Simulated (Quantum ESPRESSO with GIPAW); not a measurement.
# ZnSe (Stilleite): how strain moves the 77Se line

GIPAW runs (PBEsol, plane-wave PAW from pslibrary 1.0.0 recipes, cutoffs 65 and 390 Ry, one 11×11×11 mesh for all shielding runs; Quantum ESPRESSO with GIPAW, a patched development version; no spin-orbit coupling, no macroscopic shape term) on ZnSe (Stilleite), space group F-43m before straining. The cell below is strained equally along all axes, and the atoms keep their fractional coordinates.

```
CELL_PARAMETERS angstrom
0.00000 2.83380 2.83380
2.83380 0.00000 2.83380
2.83380 2.83380 0.00000
ATOMIC_POSITIONS crystal
Se 0.25000 0.25000 0.25000
Zn 0.00000 0.00000 0.00000
```

The cell is an entry of the Crystallography Open Database.

The bonds are those of Se (atom 1; bound to Zn4). One row is withheld.

```csv
strain (%),mean bond (Å),σ_iso Se (ppm),σ_iso Zn (ppm)
-2,2.4051,1760.99,1198.19
-1.5,2.4173,1733.51,1219.79
-1,2.4296,1704.70,1241.16
0,2.4541,1642.18,1283.22
+0.5,2.4664,?,?
+1,2.4787,1571.07,1324.41
+2,2.5032,1488.03,1364.83
```

**Task.** Fit σ_iso of Se against strain, judge whether a straight line is enough, and predict the withheld row at +0.5 %.

1. With n = 6: Σx = -1.500, Σy = 9900.48, Σx² = 12.2500, Σxy = -3279.815.

2. Slope b = (nΣxy − ΣxΣy)/(nΣx² − (Σx)²) = -67.76 ppm per %, intercept a = (Σy − bΣx)/n = 1633.14 ppm.

3. Residuals (run less line), in the order of the table: -7.68, -1.27, +3.80, +9.04, +5.69, -9.58 ppm. They bend in one sense; the largest is 3.5 % of the range of σ, so a quadratic term is needed: σ = 1642.18 − 67.881 x − 4.444 x², with residuals of 1.21 ppm or less.

4. At +0.5 % (inside the fitted range) the line gives 1599.26 ppm and the parabola 1607.13 ppm.

5. The run gives:

```csv
strain (%),mean bond (Å),σ_iso Se (ppm),σ_iso Zn (ppm)
+0.5,2.4664,1607.87,1303.92
```

Prediction less run: the line misses by -8.61 ppm, the parabola by -0.74 ppm. By the parabola, a strain of +1 % changes σ of Se by -72.32 ppm and one of −1 % by +63.44 ppm; the mean slope is -67.76 ppm per %, or 28 ppm for 0.01 Å of mean bond length. The shift moves the opposite way, scaled by the slope of a reference line. Over the table σ of Zn goes from 1198.19 to 1364.83 ppm. Zero strain is the database's lattice, not this functional's rest cell, and neither cutoff nor mesh was tested for the slopes. The omitted shape term, common to all sites, changes with strain too. This build of gipaw.x prints that it is not audited and that its numbers are no references by themselves.

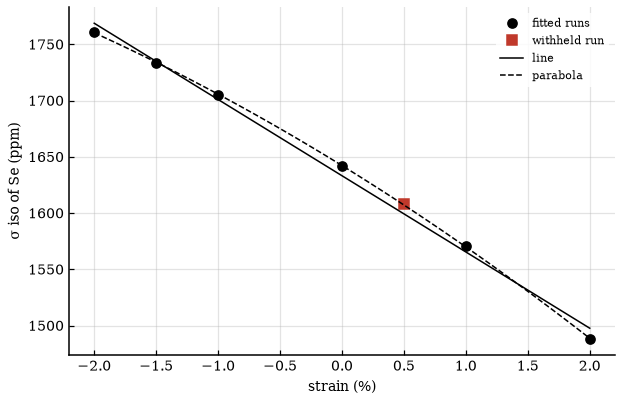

σ_iso of Se against strain.

Wall times in the study that this comes from, which may hold more runs than are used here (PBEsol, 2 atoms), on shared hosts:

| program | run | formula | k-mesh | cutoff | hardware | runs | wall time |
| --- | --- | --- | --- | --- | --- | --- | --- |
| Quantum ESPRESSO's pw.x | SCF | ZnSe | 6×6×6 | 65 Ry | 4 MPI ranks of Arm Neoverse V1 | 1 | 6.9 s |
| Quantum ESPRESSO's pw.x | SCF | ZnSe | 11×11×11 | 65 Ry | 4 MPI ranks of Arm Neoverse V1 | 7 | 20 to 22 s each |
| Quantum ESPRESSO's gipaw.x | NMR shieldings | ZnSe | 11×11×11 | 65 Ry | 4 MPI ranks of Arm Neoverse V1 | 7 | 4.4 to 4.7 min each |
| Quantum ESPRESSO's pw.x | SCF | ZnS | 9×9×9 | 55 Ry | 4 MPI ranks of Intel Xeon Platinum 8488C (Sapphire Rapids) | 1 | 15 s |
| Quantum ESPRESSO's gipaw.x | NMR shieldings | ZnS | 9×9×9 | 55 Ry | 4 MPI ranks of Intel Xeon Platinum 8488C (Sapphire Rapids) | 1 | 1.7 min |

Each time is that of one step. Some steps read the files of earlier runs, which need not all be listed here.

[Banner, clock, file and message-heading lines were taken out of the pw.x and gipaw.x logs.]

[Logs are printed without paths, hosts, clocks, repeated set-up lines and the standing remarks that a program may print on its own settings, such as how far it seeks lower states.]

[Hosts, paths, dates, database ids (printed as entryN), source tags and the programs' standing remarks are cut or masked in the printed files.]

[This study's Quantum ESPRESSO runs used a patched development version (8.0dev).]
